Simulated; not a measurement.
# What CsYbCl3 (Pm-3m) distorts into, part 3 of 3

Which phase does CsYbCl3 (Pm-3m) fall into along its unstable mode, and how much energy does it gain?

DFT PBEsol+U, scalar-relativistic, plane waves, PAW.

So far. Step 5 (Energy along the mode, all amplitudes (two of the runs …): The lowest of the steps tried is at 0.32 Å, 1.02 meV/atom below the parent; the bottom of the well need not coincide with a step. Step 7 (The new phase in its own primitive cell): The largest force component left is 0.20 meV/Å and the pressure is -0.002 GPa, within the tolerances set. The cell now holds 30.93 Å³/atom. The relaxed cell has a, b, c = 7.566, 10.705, 7.638 Å (conventional setting).

## Step 8: Modes of the new phase

A relaxed structure may still be a saddle point, so its zone-centre modes are computed. The response to a homogeneous field gives the Born charges and the dielectric tensor.

input.yaml reads:

```yaml
crystal:
  lattice:
    - [-3.7830151225, 5.3523715582, 3.8187939074]
    - [3.7830151225, -5.3523715582, 3.8187939074]
    - [3.7830151225, 5.3523715582, -3.8187939074]
  atoms:
    - { symbol: Cs, position: [0.2475436085, 0.9975436085, 0.25] }
    - { symbol: Cs, position: [0.7524563915, 0.0024563915, 0.75] }
    - { symbol: Yb, position: [0.0, 0.5, 0.5] }
    - { symbol: Yb, position: [0.5, 0.5, 0.0] }
    - { symbol: Cl, position: [0.2932296473, 0.5432296473, 0.75] }
    - { symbol: Cl, position: [0.7067703527, 0.4567703527, 0.25] }
    - { symbol: Cl, position: [0.7724573315, 0.5, 0.7724573315] }
    - { symbol: Cl, position: [0.2275426685, 0.5, 0.2275426685] }
    - { symbol: Cl, position: [0.2275426685, 0.0, 0.7275426685] }
    - { symbol: Cl, position: [0.7724573315, 0.0, 0.2724573315] }
kpoints:
  mp_grid: { grid: [4, 4, 4] }
hamiltonian:
  xc: pbesol
  hubbard: { sites: [{ species: Yb, l: f, u_eff: 6.0 }] }
scf:
  occupations: { method: fixed }
  convergence: { dr2_threshold: 1.0e-10 }
output:
  eigenvalues: true
phonons:
  method: dfpt
  dielectric: true
  rigid_motions: translations
```

Command:

```sh
> dft run input.yaml --threads 8 --pin off --max-ram 14336MiB --backend cpu --events-out ev --progress --plain --runs-dir out
```

Numbers of over 12 decimals in the logs are rounded to 6 here.

Log:

```text
[...]
Crystal: 10 atoms, lattice volume = 309.293 Å³
Basis set: ecut = 420 eV, 6041 PW (Γ), exchange–correlation on 108×108×108 points (8 copies of the dense FFT grid, shifted against one another)
Bands: 65, of which v1, the nominal top of the filled ones, is band 54 counted from 1 (53 counted from 0)
Symmetry: 8 space group operations
k-points: 36 of 64 (irreducible under 1 space group operation, time reversal used)
[...]
SCF iter   1: F=—  HF=-44914.093625 eV  |F-HF|=—  |Δ(HF+E_count)|=         —  Δρ=4.07e-2  dr2=7.08e0  ethr=3.10e-3  ⟨swp⟩=7.8  Hψ=7931  notcnv=0  defer=231
[...]
SCF iter  12: F=-44911.289169 eV  HF=-44911.289169 eV  |F-HF|=5.09e-11  |Δ(HF+E_count)|=  4.95e-10  Δρ=1.06e-7  dr2=6.29e-11  ethr=1.00e-12  ⟨swp⟩=20.3  Hψ=23270  notcnv=0
SCF 1 converged in 12 iterations: F = -44911.289169 eV  dr2 = 6.29e-11
[...]
NSCF: frozen V_eff on 4 k-points
[...]
DFPT response loops at Γ: preconditioner auto → Resta (q_TF=auto, 2.289 Å⁻¹)  ε∞=4.4 (no band partly filled); β = 1.00, the filter's whole step (`scf.mixing.beta` (0.50) is not read by the response loops at its default; to damp them type it under 1.00, their step now; it binds the ground state too); Broyden in place of MSR1
SCF converged after 12 iterations
Free energy (F): -44911.289169 eV
[...]
Internal energy: -44911.289169 eV  (E = F + TS)
E sigma→0 (E₀):  -44911.289169 eV
Fermi energy:    5.231412 eV
[...]
--- Band table (eV; the first three rows and the last of 36) ---
  k-point 0: bands = [... 50 lower, 5.0785, 5.2209, 5.2268, 5.2314, 8.3567, 8.8526, 8.9004, 8.9109, ... 7 higher]
  k-point 1: bands = [... 50 lower, 5.0666, 5.1518, 5.1734, 5.1790, 8.9265, 9.2126, 9.2418, 9.3118, ... 7 higher]
  k-point 2: bands = [... 50 lower, 5.0841, 5.0841, 5.0873, 5.0873, 9.7428, 9.7428, 9.8868, 9.8868, ... 7 higher]
  k-point 35: bands = [... 50 lower, 5.0848, 5.0855, 5.1784, 5.1881, 9.1971, 10.0370, 10.1386, 10.2436, ... 7 higher]
Occupation matrices written to <dir>
[...]
k mesh reduced under 1 symmetry operation, with k and −k counted as one. Each operation leaves every solved perturbation unchanged. A smaller set is not considered because the run has a Hubbard term
  ASR residual: 1.760e-4 → 0.000e0 eV/Å²; symmetrization residual: 1.455e-7 eV/Å²
  ASR residual per site (eV/Å²): 4.07e-5 4.07e-5 1.58e-5 1.58e-5 1.76e-4 1.76e-4 8.14e-6 8.14e-6 8.14e-6 8.14e-6
  Γ frequencies (cm⁻¹): -4.53 0.00 0.00 0.00 22.75 39.44 39.92 39.97 40.27 42.97 48.43 50.53 61.87 66.73 76.11 77.49 78.33 84.43 105.90 109.09 109.35 111.34 112.99 113.90 222.75 223.26 226.57 228.08 229.12 269.47
  ε∞ (high-frequency dielectric tensor):
        3.012207     0.000000    -0.000000
       -0.000000     3.012089     0.000000
       -0.000000    -0.000000     3.030017
  softest optical mode at Γ: -4.53 cm⁻¹; the repairs (sum rule, projections) moved no ω² at Γ by more than (1.18 cm⁻¹)²
  Born effective charges Z* (e; rows j = field, columns β = displacement):
    site 0:
         1.33772    0.00000   -0.00000
         0.00000    1.32342    0.00000
        -0.00000    0.00000    1.36111
    site 1:
         1.33772   -0.00000   -0.00000
         0.00000    1.32342    0.00000
        -0.00000    0.00000    1.36111
    site 2:
         2.43007    0.00000   -0.00000
        -0.00000    2.45365    0.04672
        -0.00000   -0.07203    2.47379
    site 3:
         2.43007   -0.00000   -0.00000
         0.00000    2.45365   -0.04672
        -0.00000    0.07203    2.47379
    site 4:
        -0.90488   -0.00000    0.00000
         0.00000   -1.94851    0.00000
         0.00000    0.00000   -0.93807
    site 5:
        -0.90488   -0.00000    0.00000
        -0.00000   -1.94851    0.00000
         0.00000    0.00000   -0.93807
    site 6:
        -1.43146   -0.00000    0.52126
         0.00000   -0.91427   -0.00000
         0.51375    0.00000   -1.44842
    site 7:
        -1.43146    0.00000    0.52126
         0.00000   -0.91427   -0.00000
         0.51375    0.00000   -1.44842
    site 8:
        -1.43146   -0.00000   -0.52126
         0.00000   -0.91427    0.00000
        -0.51375   -0.00000   -1.44842
    site 9:
        -1.43146    0.00000   -0.52126
         0.00000   -0.91427    0.00000
        -0.51375   -0.00000   -1.44842
  Z* charge neutrality: 9.868e-5 e pre-enforcement
  k-mesh period / interband length: 30.3 Å / 1.44 Å = 21.00 at k = (0.0000, 0.0000, 0.0000), direct gap 3.125 eV — 14 or more, which is no proof of convergence
  optical modes at Γ without the LO–TO term, one row a degenerate level:
      ω (cm⁻¹)  modes    IR ((D/Å)²/amu)
         -4.53      1             0.0000
         22.75      1             0.0000
         39.44      1             0.0000
         39.92      1             0.0000
         39.97      1             0.0000
         40.27      1             0.9059
         42.97      1             0.7233
[...]
optical modes at Γ + LO–TO along q̂ = [1.0000, 0.0000, 0.0000]:
      ω (cm⁻¹)  modes    IR ((D/Å)²/amu)
[...]
optical modes at Γ + LO–TO along q̂ = [0.0000, 1.0000, 0.0000]:
      ω (cm⁻¹)  modes    IR ((D/Å)²/amu)
[...]
optical modes at Γ + LO–TO along q̂ = [0.0000, 0.0000, 1.0000]:
      ω (cm⁻¹)  modes    IR ((D/Å)²/amu)
[...]
106.16      1             0.4663
        109.09      1             0.0000
        109.35      1             0.0000
        111.34      1             0.3131
        113.90      1             0.0000
        125.90      1             1.9219
        222.75      1             0.0000
        223.26      1             0.0000
        226.57      1             5.2403
        228.08      1             5.2009
        258.18      1             7.1384
        269.47      1             0.0000
```

Elapsed: 3.2 min, on 8 threads of Intel Xeon Platinum 8559C (Emerald Rapids), shared host; peak memory 7.9 GiB; 22 min of CPU time.

Numbers from this step:

```yaml
sum_rule_residual_before_enforcement: 1.76e-4 eV/Å²
miss_of_the_charge_sum_rule: 9.87e-5 e
point_group: mmm
highest_optical_mode_at_the_zone_centre_no_lo_to_term: 269.5 cm⁻¹
lowest_optical_zone_centre_mode: -4.53 cm⁻¹
mean_high_frequency_dielectric_constant: 3.018
largest_born_charge_third_of_the_trace: 2.453 e
top_of_the_zone_centre_spectrum_with_the_field: 269.5 cm⁻¹
```

Without the LO-TO term. Patterns of degenerate modes are one choice out of their space. The modes at Γ (shares of kinetic energy by element, %):

```
mode  frequency (cm⁻¹)  symmetry  Cs %  Yb %  Cl %
   1              -4.5       B2g     4     0    96
   2               0.0  acoustic    32    42    26
   3               0.0  acoustic    32    42    26
   4               0.0  acoustic    32    42    26
   5              22.8       B1g     0     0   100
   6              39.4       B2g    96     0     4
   7              39.9       B3g   100     0     0
   8              40.0        Ag    47     0    53
   9              40.3       B3u    64    18    17
  10              43.0       B2u    68    22    10
  11              48.4       B1u    64    28     8
  12              50.5        Ag    53     0    47
  13              61.9       B3u     3     4    93
  14              66.7        Au     0     3    97
  15              76.1       B1u     0     6    94
  16              77.5       B3u     0    26    74
  17              78.3       B2u     0    31    69
  18              84.4       B1u     3    27    70
  19             105.9       B2g     0     0   100
  20             109.1       B3g     0     0   100
  21             109.3        Au     0    97     3
  22             111.3       B2u     0    94     5
  23             113.0       B1u     0    87    13
  24             113.9        Ag     0     0   100
  25             222.8       B1g     0     0   100
  26             223.3       B3g     0     0   100
  27             226.6       B3u     0    11    89
  28             228.1       B2u     0    11    89
  29             229.1       B1u     0    10    90
  30             269.5       B3g     0     0   100
```

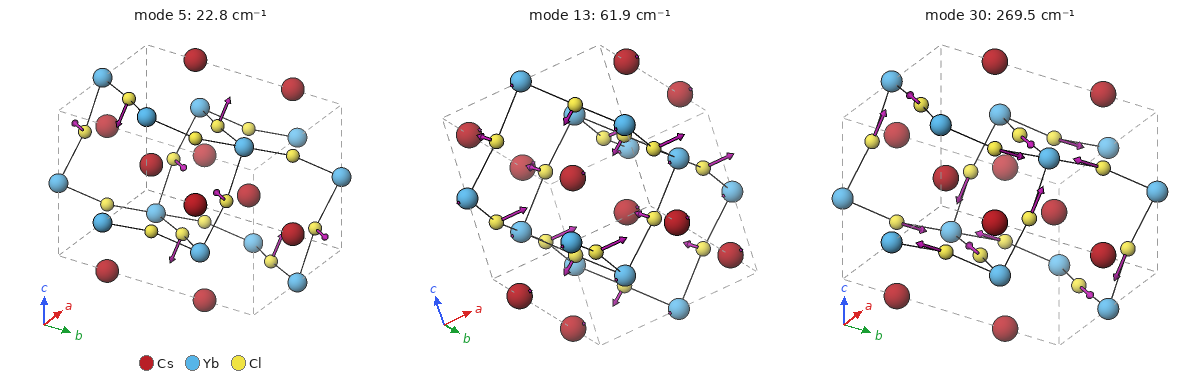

Displacement patterns of modes 5, 13 and 30 at Γ; arrows are exaggerated. Some periodic images of atoms are drawn too.

Optical modes at the zone centre, without and with the macroscopic field of the longitudinal modes; each column is sorted by frequency, so a row need not hold one and the same mode. Modes with and without the field, by row:

```
rank among optical modes  no field (cm⁻¹)  q along (1, 0, 0) (cm⁻¹)  q along (0, 1, 0) (cm⁻¹)  q along (0, 0, 1) (cm⁻¹)
                       1             -4.5                      -4.5                      -4.5                      -4.5
                       2             22.8                      22.8                      22.8                      22.8
                       3             39.4                      39.4                      39.4                      39.4
                       4             39.9                      39.9                      39.9                      39.9
                       5               40                        40                        40                        40
                       6             40.3                        43                      40.3                      40.3
                       7               43                      47.7                      48.4                        43
                       8             48.4                      48.4                      48.6                      50.5
                       9             50.5                      50.5                      50.5                      51.3
                      10             61.9                      61.9                      61.9                      61.9
                      11             66.7                      66.7                      66.7                      66.7
                      12             76.1                      76.1                      76.1                      76.8
                      13             77.5                      78.3                      77.5                      77.5
                      14             78.3                      84.4                      84.4                      78.3
                      15             84.4                     105.9                     103.7                     105.9
                      16            105.9                     109.1                     105.9                     106.2
                      17            109.1                     109.3                     109.1                     109.1
                      18            109.3                     111.3                     109.3                     109.3
                      19            111.3                     111.7                       113                     111.3
                      20              113                       113                     113.9                     113.9
                      21            113.9                     113.9                     120.4                     125.9
                      22            222.8                     222.8                     222.8                     222.8
                      23            223.3                     223.3                     223.3                     223.3
                      24            226.6                     228.1                     226.6                     226.6
                      25            228.1                     229.1                     229.1                     228.1
                      26            229.1                     255.9                     257.2                     258.2
                      27            269.5                     269.5                     269.5                     269.5
```

Born charge (rows field, columns displacement) (e), principal values of the symmetric part by kind of site:

```
atom  atoms with these values    low  middle   high   mean
 Cs1                        2   1.32    1.34   1.36   1.34
 Yb3                        2   2.43    2.45   2.48   2.45
 Cl5                        6  -1.95   -0.94  -0.90  -1.26
```

In full for Yb3:

```
 2.43  0.00  0.00
 0.00  2.45  0.05
 0.00 -0.07  2.47
```

High-frequency dielectric tensor:

```
3.01 0.00 0.00
0.00 3.01 0.00
0.00 0.00 3.03
```

Transverse modes; imaginary modes are left out. Infrared lines, with heights relative to the strongest:

```
position (cm⁻¹)  lines merged  relative intensity
             23             1                 0.0
             39             1                 0.0
             40             3                  15
             43             1                  12
             48             1                 6.3
             50             1                 0.0
             62             1                 0.1
             67             1                 0.0
             76             1                 5.5
             78             2                 100
             84             1                  51
            106             1                 0.0
            109             2                 0.0
            111             1                 5.0
            113             1                 7.5
            114             1                 0.0
            223             2                 0.0
            227             1                  84
            228             1                  83
            229             1                  83
            270             1                 0.0
```

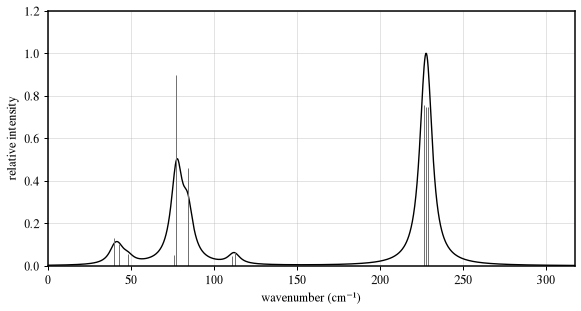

The infrared spectrum, broadened with Lorentzians of width 8 cm⁻¹; bars mark the lines.

Before it was imposed, the acoustic sum rule was missed by 1.8e-4 eV/Å² and the charge sum rule by 9.9e-5 e. Small misses are needed for a sound result but don't prove that mesh and cutoff are converged. The lowest optical mode is slightly imaginary, 4.5i cm⁻¹, too near zero to call.

## Step 9: The phases reached

The phases reached along the modes that were followed are set side by side.

Energies are those of the first relaxation, on the mesh of the frozen mode; space group, volume and gap are those of the last relaxation. Phases, by row:

```
                  mode frozen in  space group  energy from parent (meV/atom)  volume (Å³/atom)  gap on mesh (eV)  lowest zone-centre optical mode (cm⁻¹)  largest shift (Å)
                          parent        Pm-3m                              0             31.06             3.075                                       –                  –
q = (-0.5, -0.5, -0.5), 30i cm⁻¹       I4/mcm                          -1.59             30.88             3.145                                    20.6              0.374
q = (-0.5, -0.5, -0.5), 30i cm⁻¹         R-3c                          -1.17             30.94             3.117                                   -10.7               0.26
q = (-0.5, -0.5, -0.5), 30i cm⁻¹         Imma                          -1.29             30.93             3.125                                    -4.5               0.33
```

## Step 10: Results

```yaml
unstable_mode_of_the_parent: q = (-0.5, -0.5, -0.5), 30i cm⁻¹
depth_at_the_lowest_point_sampled: 1.02 meV/atom
largest_atomic_shift_at_that_point: 0.32 Å
space_group_reached_within_0p01_a: Imma
energy_gained_over_the_parent_first_relaxation_on_the_mesh_of_the_frozen_mode: 1.29 meV/atom
volume_per_atom_phase_reached: 30.9 Å³
gap_on_the_k_mesh_phase_reached: 3.13 eV
lowest_optical_zone_centre_mode_phase_reached: -4.5 cm⁻¹
highest_optical_mode_at_the_zone_centre_no_lo_to_term_phase_reached: 269 cm⁻¹
```

**Reading.** Along this mode the structure falls into Imma, 1.29 meV/atom below the parent. At the parent's cell the well is 1.018 meV/atom deep on the steps tried, with its lowest point at a shift of 0.32 Å. Relaxing atoms and cell changes the gain by +0.27 meV/atom against the lowest step (energies at zero smearing). The lowest mode at the zone centre of the new cell, 4.5i cm⁻¹, is too near zero to call. Of the 3 patterns followed to their end from this parent, this one ends 0.299 meV/atom above the lowest, I4/mcm. Another end point lies within 1 meV/atom; how such a difference moves with mesh and cutoff was not tested. Each path keeps the symmetry of its pattern, so a lower phase may lie along a pattern not tried. An optical mode within 15 cm⁻¹ of zero is at the mercy of small errors in the force constants, and even its sign is uncertain. Spin-orbit coupling is left out, which can matter for the heavy elements here.

[Logs are printed without paths, hosts, clocks, repeated set-up lines and the standing remarks that a program may print on its own settings, such as how far it seeks lower states.]

[Hosts, paths, dates, database ids (printed as entryN), source tags and the programs' standing remarks are cut or masked in the printed files.]
